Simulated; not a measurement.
# MgO: the gap under uniform expansion and compression

MgO in the hexagonal space group P6̄m2, with a = 2.904 Å and c = 2.651 Å. The volume was set and the cell shape and atoms relaxed; bands by the unnamed code with r²SCAN. The gap is that between the band edges, searched over the whole zone.

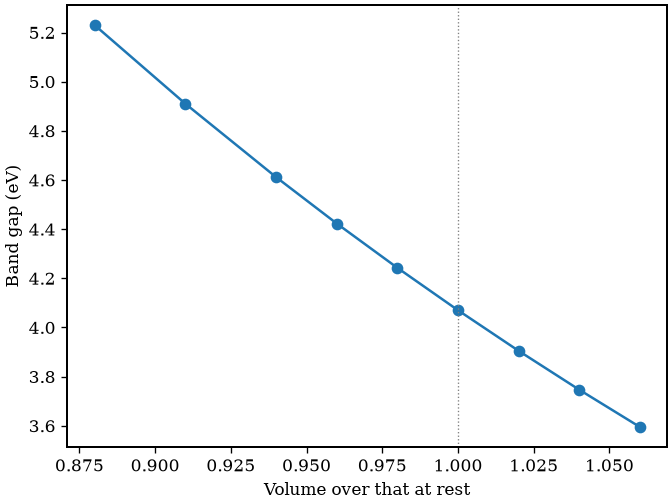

Around the cell at rest the gap narrows as the crystal expands: dE_g/d(ln V) is −8.4 eV, or 55 meV/GPa. r²SCAN as a rule gives gaps that are too small; their change with strain is more reliable. This is not the usual form of MgO, which has the space group Fm3̄m.

Unless a measurement is named, the values are calculated.

Wall times in the study that this comes from, which may hold more runs than are used here (unnamed code, r2SCAN, MgO, 2 atoms, cutoff 600 eV), all on 4 threads of Arm Neoverse V1, shared host:

| run | k-mesh | dense mesh | runs | wall time |
| --- | --- | --- | --- | --- |
| SCF | 9×9×6 | – | 1 | 1.4 s |
| cell relaxation | 9×9×8 | – | 11 | 3.3 to 8.6 s each |
| SCF, dense-mesh levels and bands, from a saved state | 9×9×8 | 18×18×12 | 9 | 4 to 5.1 s each |
| SCF and states at listed k-points, from a saved state | 9×9×8 | – | 9 | 2.8 to 3.4 s each |

Each time is that of one step. Some steps read the files of earlier runs, which need not all be listed here.
